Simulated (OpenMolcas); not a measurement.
**Run report: Ti³⁺, multiconfigurational calculation**

Ti³⁺, among 6 point charges of −1.5 e at 2.23 Å, trigonal prism (D3h), axial distortion 1.15, whose field is part of the energies. Computed at this level: state-averaged SS-CASPT2, IPEA shift 0.25, imaginary shift 0.1 hartree, closed shells 3s 3p correlated, active space 1 electron in the shell 3d, basis ANO-RCC-VTZP, DKH2 scalar Hamiltonian, spin-orbit coupling by RASSI with atomic mean-field integrals (OpenMolcas).

### The program's output (extracts)
```
--- CASPT2 ---
Orbital specifications:
      -----------------------

      Symmetry species                           1
                                                 a
      Frozen orbitals                            5
      Inactive orbitals                          4
      Active orbitals                            5
      Secondary orbitals                        45
      Deleted orbitals                           0
      Number of basis functions                 59
Type of calculation                        SS-CASPT2
      Fock operator                              state-specific
      IPEA shift                                 0.25
      Real shift                                 0.00
      Imaginary shift                            0.10
      The input orbitals will be transformed to quasi-canonical
Reference energy:        -857.4996963840
      E2 (Non-variational):      -0.2686372038
      Shift correction:          -0.0000874251
      E2 (Variational):          -0.2687246290
      Total energy:            -857.7684210130
      Residual norm:              0.0000000385
      Reference weight:           0.95718
      Contributions to the CASPT2 correlation energy
      Active & Virtual Only:          0.0000000001
      One Inactive Excited:          -0.0545705431
      Two Inactive Excited:          -0.2140666609
Reference energy:        -857.4902559418
      E2 (Non-variational):      -0.2691597447
      Shift correction:          -0.0000880029
      E2 (Variational):          -0.2692477476
      Total energy:            -857.7595036893
      Residual norm:              0.0000000587
      Reference weight:           0.95703
      Contributions to the CASPT2 correlation energy
      Active & Virtual Only:          0.0000000001
      One Inactive Excited:          -0.0551834294
      Two Inactive Excited:          -0.2139763154
::    CASPT2 Root  1     Total energy:   -857.76842101
::    CASPT2 Root  2     Total energy:   -857.75950369
::    CASPT2 Root  3     Total energy:   -857.75895633
::    CASPT2 Root  4     Total energy:   -857.75768385
::    CASPT2 Root  5     Total energy:   -857.75768399
```

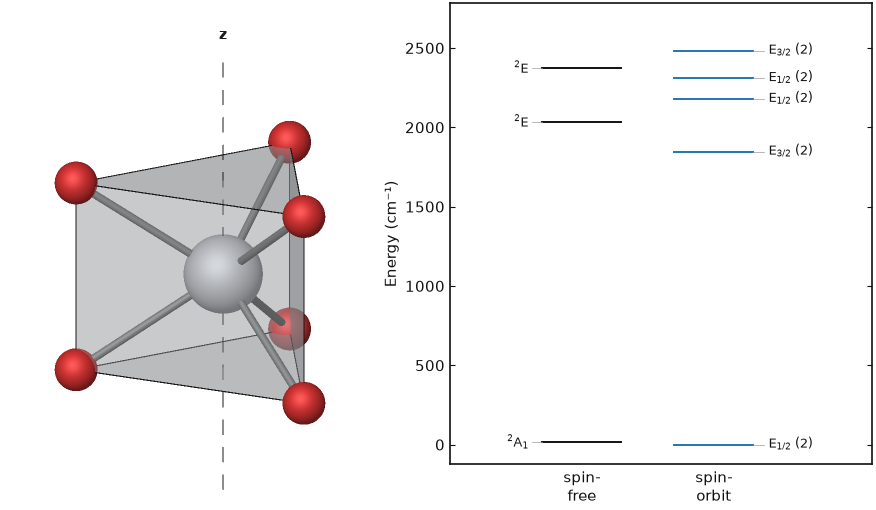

**Figure 1.** Ti³⁺ (3d) among 6 point charges of −1.5 e at 2.23 Å, arranged as: trigonal prism (D3h), axial distortion 1.15, with its levels. Labels give the representation in O, Td, D4 or D3 as the site allows (double group for half-integer spin) where it could be assigned and, in brackets, the degeneracy; spin-free states, where drawn, share the zero of the spin-orbit levels. The ground level is E₁/₂, a Kramers doublet, 100 % from states of spin multiplicity 2. Its principal g values are 1.61, 1.61 and 1.99. The next level lies at 1,850 cm⁻¹ (E₃/₂). The lowest spin-free state is ²A₁, from the free-ion D term; of the same spin there follow at 2,020 cm⁻¹ (²E) and 2,360 cm⁻¹ (²E) above it.

### Input
```
&GATEWAY
Coord
1

Ti 0.0 0.0 0.0
Basis=ANO-RCC-VTZP
Group=NoSym
NoMove
AngMom=0.0 0.0 0.0
AMFI
XField
6 Angstrom 0
1.858813 0.000000 1.231955 -1.500000
-0.929407 1.609779 1.231955 -1.500000
-0.929407 -1.609779 1.231955 -1.500000
1.858813 0.000000 -1.231955 -1.500000
-0.929407 1.609779 -1.231955 -1.500000
-0.929407 -1.609779 -1.231955 -1.500000
&SEWARD
&RASSCF
FileOrb=start.orb
Symmetry=1
Spin=2
nActEl=1 0 0
Inactive=9
Ras2=5
CIRoot=5 5 1
SDav=5
CIMx=300
Iter=120 100
PrWF=0.3
OrbListing=Nothing
MaxOrb=0
>>> COPY $Project.JobIph JOB001
&RASSI
NrOfJobIphs=1 5
1 2 3 4 5
IphNames
JOB001
EJob
SpinOrbit
DIPRint=1.0
SOCoupling=1000.0
Subsets=2
Property=9
'ANGMOM' 1 'ANGMOM' 2 'ANGMOM' 3 'MLTPL  1' 1 'MLTPL  1' 2 'MLTPL  1' 3
'AMFI' 1 'AMFI' 2 'AMFI' 3
SOProperty=3
'ANGMOM' 1 'ANGMOM' 2 'ANGMOM' 3
>>> COPY JOB001 $Project.JobIph
&CASPT2
Multistate=5 1 2 3 4 5
NoMult
Frozen=5
IPEA=0.25
Imaginary=0.1
MaxIter=60
WThr=0.0 0.3 0.05
PrWF=0.5
NoMix
```

The file start.orb holds starting orbitals from an earlier step. A driver script formed the levels outside the program, from RASSI's spin-orbit matrix and the CASPT2 energies (for multi-state variants, the effective Hamiltonian), averaged over the components of each term or state. The log and the time are those of the CASPT2 step.

Launched with:
```bash
OMP_NUM_THREADS=1 MOLCAS_MEM=1689 MOLCAS_PROJECT=a pymolcas a.inp > a.log  # once for each step of the input, in one work folder
```

### Results in brief

- outcome: converged
- energy of the lowest spin-free term: −857.76842 hartree
- energy of the lowest spin-orbit level: −857.76849 hartree
- CASPT2 correlation energy: −0.2687 hartree
- largest spread among components of a term: 120.1 cm⁻¹
- lowest reference weight: 0.957
- hardware: 1 CPU thread, shared host
- wall time: 1.4 s

### Remarks

The components of ²E, which symmetry makes degenerate, are split by 120 cm⁻¹ in CASPT2. This is an artefact; the levels of such states rest on averages and are uncertain by about as much. Limits: point charges lack covalency, field too small at true ligand charges.
